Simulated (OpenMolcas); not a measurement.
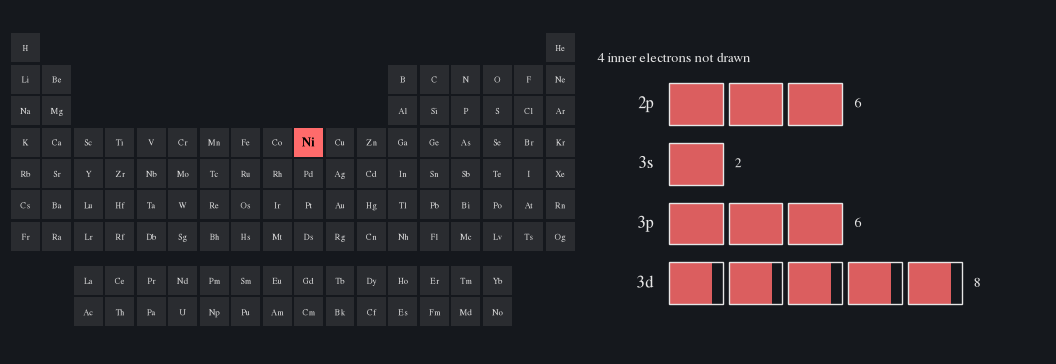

*Left, the place of nickel in the periodic table; right, the outer shells of the leading configuration of the lowest level: a box for each of the 2l + 1 orbitals, shaded by the share of the shell that is filled, with the electron count at the right.*

# Ni²⁺: multiconfigurational calculation

Ni²⁺, among 6 point charges of −2 e at 2.11 Å, octahedron (Oh), whose field is part of the energies. Computed at this level: state-averaged SS-CASPT2, IPEA shift 0.25, imaginary shift 0.1 hartree, closed shells 3s 3p correlated, active space 8 electrons in the shell 3d, basis ANO-RCC-VTZP, DKH2 scalar Hamiltonian, spin-orbit coupling by RASSI with atomic mean-field integrals (OpenMolcas).

### Input file
```
&GATEWAY
Coord
1

Ni 0.0 0.0 0.0
Basis=ANO-RCC-VTZP
Group=XYZ
NoMove
AngMom=0.0 0.0 0.0
AMFI
XField
3 Angstrom 0
2.110000 0.000000 0.000000 -2.000000
0.000000 2.110000 0.000000 -2.000000
0.000000 0.000000 2.110000 -2.000000
&SEWARD
&RASSCF
FileOrb=start.orb
Symmetry=1
Spin=3
nActEl=8 0 0
Inactive=3 6
Ras2=5 0
CIRoot=10 10 1
SDav=10
CIMx=300
Iter=120 100
PrWF=0.3
OrbListing=Nothing
MaxOrb=0
>>> COPY $Project.JobIph JOB001
&RASSCF
FileOrb=start.orb
Symmetry=1
Spin=1
nActEl=8 0 0
Inactive=3 6
Ras2=5 0
CIRoot=15 15 1
SDav=15
CIMx=300
Iter=120 100
PrWF=0.3
OrbListing=Nothing
MaxOrb=0
>>> COPY $Project.JobIph JOB002
&RASSI
NrOfJobIphs=2 10 15
1 2 3 4 5 6 7 8 9 10
1 2 3 4 5 6 7 8 9 10 11 12 13 14 15
IphNames
JOB001
JOB002
EJob
SpinOrbit
DIPRint=1.0
SOCoupling=1000.0
Subsets=2
Property=9
'ANGMOM' 1 'ANGMOM' 2 'ANGMOM' 3 'MLTPL  1' 1 'MLTPL  1' 2 'MLTPL  1' 3
'AMFI' 1 'AMFI' 2 'AMFI' 3
SOProperty=3
'ANGMOM' 1 'ANGMOM' 2 'ANGMOM' 3
>>> COPY JOB001 $Project.JobIph
&CASPT2
Multistate=10 1 2 3 4 5 6 7 8 9 10
NoMult
Frozen=2 3
IPEA=0.25
Imaginary=0.1
MaxIter=60
WThr=0.0 0.3 0.05
PrWF=0.5
NoMix
>>> COPY JOB002 $Project.JobIph
&CASPT2
Multistate=15 1 2 3 4 5 6 7 8 9 10 11 12 13 14 15
NoMult
Frozen=2 3
IPEA=0.25
Imaginary=0.1
MaxIter=60
WThr=0.0 0.3 0.05
PrWF=0.5
NoMix
```

The file start.orb holds starting orbitals from an earlier step. A driver script formed the levels outside the program, from RASSI's spin-orbit matrix and the CASPT2 energies (for multi-state variants, the effective Hamiltonian), averaged over the components of each term or state. The log and the time are those of the CASPT2 step.

Launched with:
```bash
OMP_NUM_THREADS=1 MOLCAS_MEM=1689 MOLCAS_PROJECT=a pymolcas a.inp > a.log  # once for each step of the input, in one work folder
```

### Log (extracts)
```
--- CASPT2 ---
Orbital specifications:
      -----------------------

      Symmetry species                           1   2
                                                ag  au
      Frozen orbitals                            2   3
      Inactive orbitals                          1   3
      Active orbitals                            5   0
      Secondary orbitals                        22  23
      Deleted orbitals                           0   0
      Number of basis functions                 30  29
Type of calculation                        SS-CASPT2
      Fock operator                              state-specific
      IPEA shift                                 0.25
      Real shift                                 0.00
      Imaginary shift                            0.10
      The input orbitals will be transformed to quasi-canonical
Reference energy:       -1524.2510617196
      E2 (Non-variational):      -0.6328138514
      Shift correction:          -0.0001223601
      E2 (Variational):          -0.6329362115
      Total energy:           -1524.8839979311
      Residual norm:              0.0000000510
      Reference weight:           0.93399
      Contributions to the CASPT2 correlation energy
      Active & Virtual Only:         -0.2714491393
      One Inactive Excited:          -0.2739677134
      Two Inactive Excited:          -0.0873969988
Reference energy:       -1524.2380981485
      E2 (Non-variational):      -0.6329337193
      Shift correction:          -0.0001248787
      E2 (Variational):          -0.6330585980
      Total energy:           -1524.8711567465
      Residual norm:              0.0000001580
      Reference weight:           0.93373
      Contributions to the CASPT2 correlation energy
      Active & Virtual Only:         -0.2714738647
      One Inactive Excited:          -0.2740105235
      Two Inactive Excited:          -0.0874493311
::    CASPT2 Root  1     Total energy:  -1524.88399793
::    CASPT2 Root  2     Total energy:  -1524.87115675
::    CASPT2 Root  3     Total energy:  -1524.87317951
::    CASPT2 Root  4     Total energy:  -1524.87246960
::    CASPT2 Root  5     Total energy:  -1524.85706351
::    CASPT2 Root  6     Total energy:  -1524.85718452
::    CASPT2 Root  7     Total energy:  -1524.85895052
::    CASPT2 Root  8     Total energy:  -1524.79623904
::    CASPT2 Root  9     Total energy:  -1524.79582885
::    CASPT2 Root 10     Total energy:  -1524.79580862
--- CASPT2 ---
Orbital specifications:
      -----------------------

      Symmetry species                           1   2
                                                ag  au
      Frozen orbitals                            2   3
      Inactive orbitals                          1   3
      Active orbitals                            5   0
      Secondary orbitals                        22  23
      Deleted orbitals                           0   0
      Number of basis functions                 30  29
Type of calculation                        SS-CASPT2
      Fock operator                              state-specific
      IPEA shift                                 0.25
      Real shift                                 0.00
      Imaginary shift                            0.10
      The input orbitals will be transformed to quasi-canonical
Reference energy:       -1524.1675549640
      E2 (Non-variational):      -0.6506215141
      Shift correction:          -0.0001304082
      E2 (Variational):          -0.6507519223
      Total energy:           -1524.8183068864
      Residual norm:              0.0000001047
      Reference weight:           0.93071
      Contributions to the CASPT2 correlation energy
      Active & Virtual Only:         -0.2810704845
      One Inactive Excited:          -0.2748073379
      Two Inactive Excited:          -0.0947436917
Reference energy:       -1524.1675549640
      E2 (Non-variational):      -0.6505520194
      Shift correction:          -0.0001303437
      E2 (Variational):          -0.6506823631
      Total energy:           -1524.8182373271
      Residual norm:              0.0000001157
      Reference weight:           0.93072
      Contributions to the CASPT2 correlation energy
      Active & Virtual Only:         -0.2810154902
      One Inactive Excited:          -0.2747927890
      Two Inactive Excited:          -0.0947437402
::    CASPT2 Root  1     Total energy:  -1524.81830689
::    CASPT2 Root  2     Total energy:  -1524.81823733
::    CASPT2 Root  3     Total energy:  -1524.80860877
::    CASPT2 Root  4     Total energy:  -1524.80828617
::    CASPT2 Root  5     Total energy:  -1524.80862427
::    CASPT2 Root  6     Total energy:  -1524.77567275
::    CASPT2 Root  7     Total energy:  -1524.76777003
::    CASPT2 Root  8     Total energy:  -1524.76763398
::    CASPT2 Root  9     Total energy:  -1524.76717776
::    CASPT2 Root 10     Total energy:  -1524.76425751
::    CASPT2 Root 11     Total energy:  -1524.76416184
::    CASPT2 Root 12     Total energy:  -1524.76170268
::    CASPT2 Root 13     Total energy:  -1524.76228302
::    CASPT2 Root 14     Total energy:  -1524.76171163
::    CASPT2 Root 15     Total energy:  -1524.63147671
```

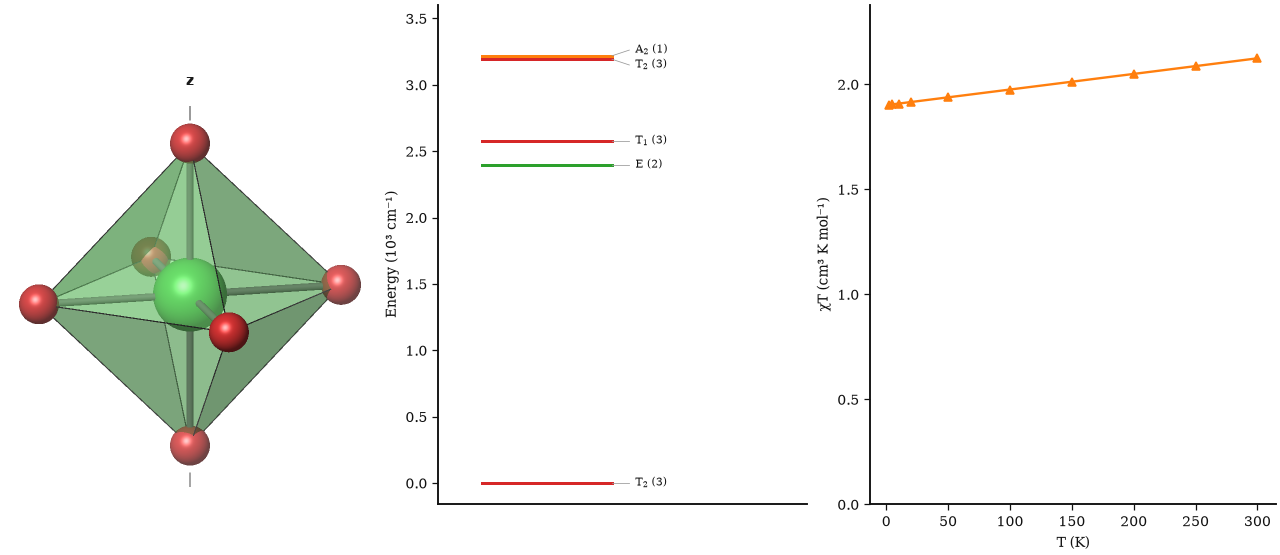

*Ni²⁺ (3d⁸) among 6 point charges of −2 e at 2.11 Å, arranged as: octahedron (Oh), with its levels and susceptibility. Labels give the representation in O, Td, D4 or D3 as the site allows (double group for half-integer spin) where it could be assigned and, in brackets, the degeneracy; spin-free states, where drawn, share the zero of the spin-orbit levels. Powder susceptibility by Van Vleck's formula.*

The ground level is T₂, 3-fold degenerate, 100 % from states of spin multiplicity 3. The next level lies at 2,400 cm⁻¹ (E). χT is 1.90 cm³ K mol⁻¹ at 2 K and 2.12 at 300 K, an effective moment of 4.12 μB.

### Results in brief

| quantity | value |
| --- | --- |
| outcome | converged; degenerate states are split by up to 444 cm⁻¹ |
| energy of the lowest spin-free term | −1524.88400 hartree |
| energy of the lowest spin-orbit level | −1524.88543 hartree |
| CASPT2 correlation energy | −0.6329 hartree |
| largest spread among components of a term | 443.9 cm⁻¹ |
| lowest reference weight | 0.925 |
| hardware | 1 thread of Arm Neoverse V2, 24 GiB of memory available, shared host |
| wall time | 3.2 s |
| peak memory | 0.35 GiB |

### Notes

The components of ³T2, which symmetry makes degenerate, are split by 444 cm⁻¹ in CASPT2, and those of 5 more by over 50 cm⁻¹. This is an artefact; the levels of such states rest on averages and are uncertain by about as much. Limits: point charges lack covalency, field too small at true ligand charges.
